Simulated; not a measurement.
# Neighbours in BaIrO₃, shell by shell

BaIrO₃ in the trigonal space group R3̄c, with a = 5.704 Å and c = 13.688 Å. The picture shows the structure after relaxing cell and atoms with PBEsol.

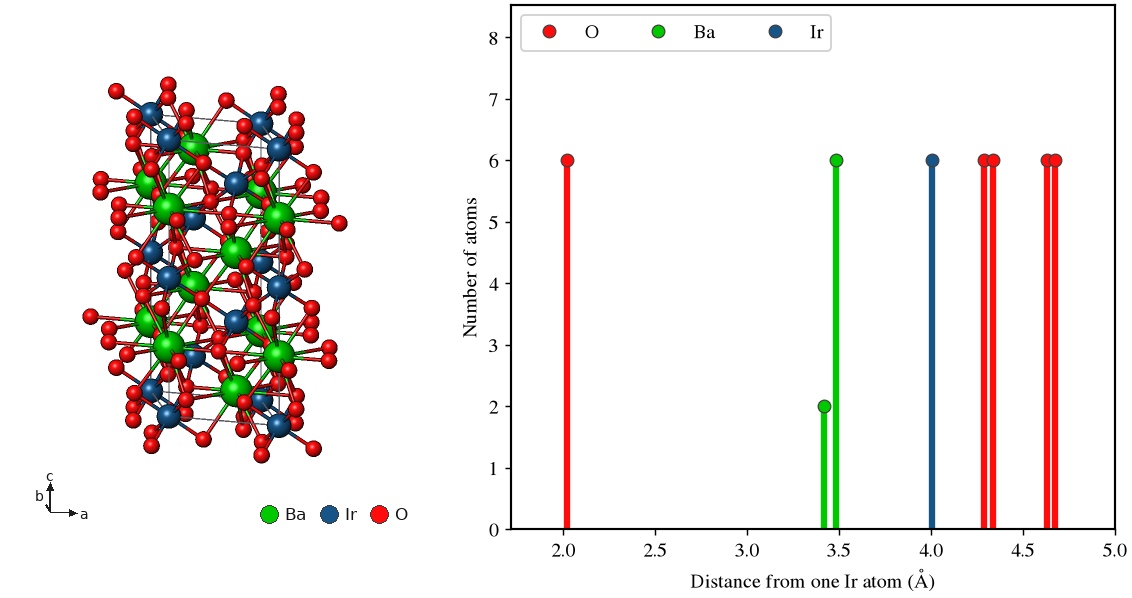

Counting outward from one Ir, the atoms come in shells: 6 O at 2.02 Å, 2 Ba at 3.42 Å, 6 Ba at 3.49 Å and 6 Ir at 4.01 Å. A pair distribution function has its peaks at these distances, each broadened by the atoms' motion. The nearest other Ir atoms lie 4.01 Å away, 1.98 times as far as the first shell.

| distance (Å) | element | atoms |
| --- | --- | --- |
| 2.021 | O | 6 |
| 3.422 | Ba | 2 |
| 3.485 | Ba | 6 |
| 4.006 | Ir | 6 |
| 4.288 | O | 6 |
| 4.339 | O | 6 |
| 4.631 | O | 6 |
| 4.678 | O | 6 |

Measured cost: 48 s on 4 threads of Intel Xeon Platinum 8559C (Emerald Rapids), shared host (cell relaxation, PBEsol, BaIrO3, 10 atoms, k-mesh 10×10×10, cutoff 420 eV).
